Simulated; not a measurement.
# Phonon dispersion of Rb by LDA and PBE

Rb, cubic, space group Im3̄m (No. 229). Each set was computed at the lattice constants that its functional gives at zero pressure. Both runs share their settings: phonons by linear response on a 4 × 4 × 4 mesh of wavevectors (a plane-wave cutoff of 420 eV and 16 × 16 × 16 k-points).

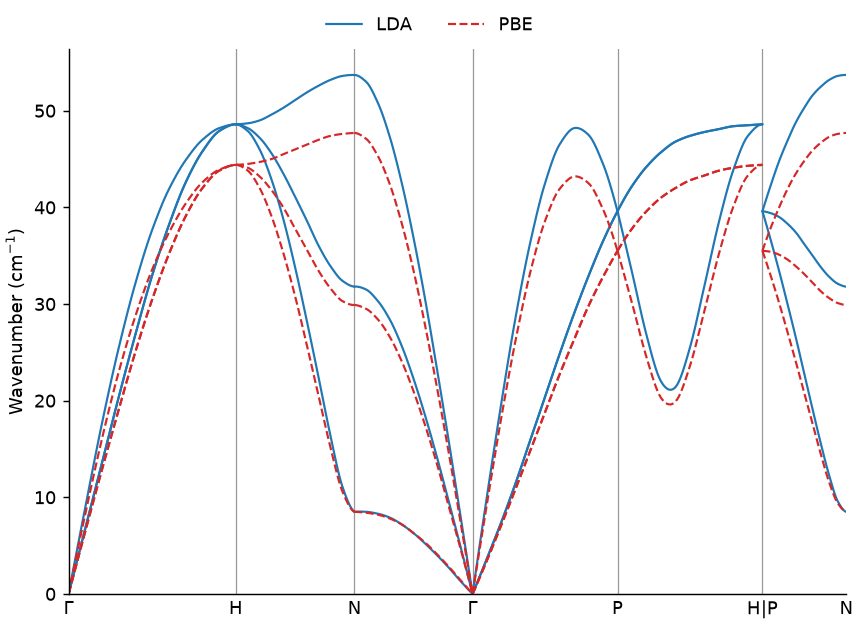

```
functional  lattice constants  highest frequency on the path
       LDA        a = 5.374 Å                      53.7 cm⁻¹
       PBE        a = 5.667 Å                      47.7 cm⁻¹
```

The larger the cell, the lower the top of the spectrum: from LDA to PBE the volume grows by 17.2 % and the highest frequency falls by 11.2 %. At H the lowest branch lies at 48.6 cm⁻¹ (LDA) and 44.4 cm⁻¹ (PBE).

What the underlying runs cost (DFPT phonons, Rb, 1 atom, k-mesh 16×16×16, cutoff 420 eV, q-mesh 4×4×4), on shared hosts:

| level | hardware | wall time |
| --- | --- | --- |
| LDA | 4 threads of Arm Neoverse V1 | 3.8 min |
| PBE | 4 threads of Arm Neoverse N1 | 13 min |
